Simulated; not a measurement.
**CHBCl (quartet): trial inputs and their diagnosis at a displaced geometry (v1)**

3 inputs are run for CHBCl (quartet) as typed; the log has to tell whether the result can be used and what must change.

Method: the settings change from run to run; program: unnamed code, Gaussian basis.

## (1) The geometry

The geometry is a PBE0/def2-TZVP stationary point (not a proven minimum) with its atoms shifted at random (size 0.040 Å).

4 atoms, charge 0, spin multiplicity 4.

Atoms are counted from 1 here; the program's logs count them from 0.

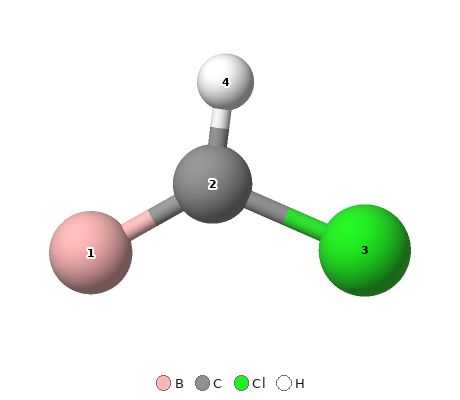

The structure; boron pink, carbon grey, chlorine green, hydrogen white; atoms are numbered from 1 in the order of the file.

Geometry (Å):

```xyz
4
CHBCl
B    -0.02707   -0.47169    1.96357
C    -0.02790    0.42722    0.79274
Cl    0.02006   -0.04385   -0.89024
H    -0.08272    1.51110    0.80590
```

## (2) Attempt 1

Contents of in.yaml:

```yaml
crystal:
  periodic: [false, false, false]
  atoms:
    - {symbol: B, position_ang: [-0.027071, -0.471695, 1.963573]}
    - {symbol: C, position_ang: [-0.027904, 0.427217, 0.792740]}
    - {symbol: Cl, position_ang: [0.020060, -0.043855, -0.890245]}
    - {symbol: H, position_ang: [-0.082717, 1.511095, 0.805904]}
basis:
  gaussian: {orbitals: cc-pVDZ}
magnetization: {spin_polarized: false, initial_magnetization: 3}
hamiltonian: {xc: pbe}
correlation: {method: sc_nevpt2, electrons: outside_noble_gas, active_space: {window: {electrons: 5, orbitals: 5}}}
scf: {lower_state_search: off}
```

Launch:

```bash
dft run in.yaml --threads 1 --pin off --events-out ev --progress --plain --max-ram 2393MiB
```

Standard output:

```text
Error: invalid value for `correlation.active_space`: it starts from restricted Hartree–Fock orbitals; set hamiltonian.xc: hf without magnetization.spin_polarized
```

It took 0.03 s on 1 thread of Intel Xeon Platinum 8488C, shared host.

Diagnosis: The run was refused. An active space is asked on a functional's orbitals. To mend it, start from Hartree-Fock.

## (3) Attempt 2

Contents of in.yaml:

```yaml
crystal:
  periodic: [false, false, false]
  atoms:
    - {symbol: B, position_ang: [-0.027071, -0.471695, 1.963573]}
    - {symbol: C, position_ang: [-0.027904, 0.427217, 0.792740]}
    - {symbol: Cl, position_ang: [0.020060, -0.043855, -0.890245]}
    - {symbol: H, position_ang: [-0.082717, 1.511095, 0.805904]}
basis:
  gaussian: {orbitals: 6-31G}
magnetization: {spin_polarized: false, initial_magnetization: 3}
correlation: {method: mp2, frozen_orbitals: {B: 9}}
accuracy: high
```

Same command.

Standard output:

```text
Functional definition: HF
  name "HF"
  cite "Fock, Z. Phys. 61, 126 (1930) doi:10.1007/BF01340294"
  parent pbe
  exchange = exact_x
  correlation = 0
Error: "frozen_orbitals" has no count for C
```

Wall time 0.03 s (1 thread of Intel Xeon Platinum 8488C, shared host).

What is wrong: The run was refused. The frozen-orbital counts are incomplete or too large. Fix: leave frozen_orbitals out, or give each element a count that its core has.

## (4) Attempt 3

Contents of in.yaml:

```yaml
crystal:
  periodic: [false, false, false]
  atoms:
    - {symbol: B, position_ang: [-0.027071, -0.471695, 1.963573]}
    - {symbol: C, position_ang: [-0.027904, 0.427217, 0.792740]}
    - {symbol: Cl, position_ang: [0.020060, -0.043855, -0.890245]}
    - {symbol: H, position_ang: [-0.082717, 1.511095, 0.805904]}
basis:
  gaussian: {orbitals: cc-pVDZ}
correlation: {method: sc_nevpt2, electrons: outside_noble_gas, active_space: {window: {electrons: 5, orbitals: 5}}}
scf: {lower_state_search: off}
magnetization: {spin_polarized: true, initial_magnetization: 3}
```

Launched as before.

Standard output:

```text
Error: invalid value for `correlation.active_space`: it starts from restricted Hartree–Fock orbitals; set hamiltonian.xc: hf without magnetization.spin_polarized
```

It took 0.03 s on 1 thread of Intel Xeon Platinum 8488C, shared host.

What is wrong: The run was refused. An active space is asked on unrestricted orbitals. Cure: drop spin_polarized: true.

## (5) Summary

```csv
attempt,level,ended,cause,time
1,"NEVPT2(5,5)/cc-pVDZ",refused,an active space is asked on a functional's orbitals,0.03 s
2,MP2 on ROHF/6-31G,refused,the frozen-orbital counts are incomplete or too large,0.03 s
3,"NEVPT2(5,5)/cc-pVDZ",refused,an active space is asked on unrestricted orbitals,0.03 s
```

3 refused.
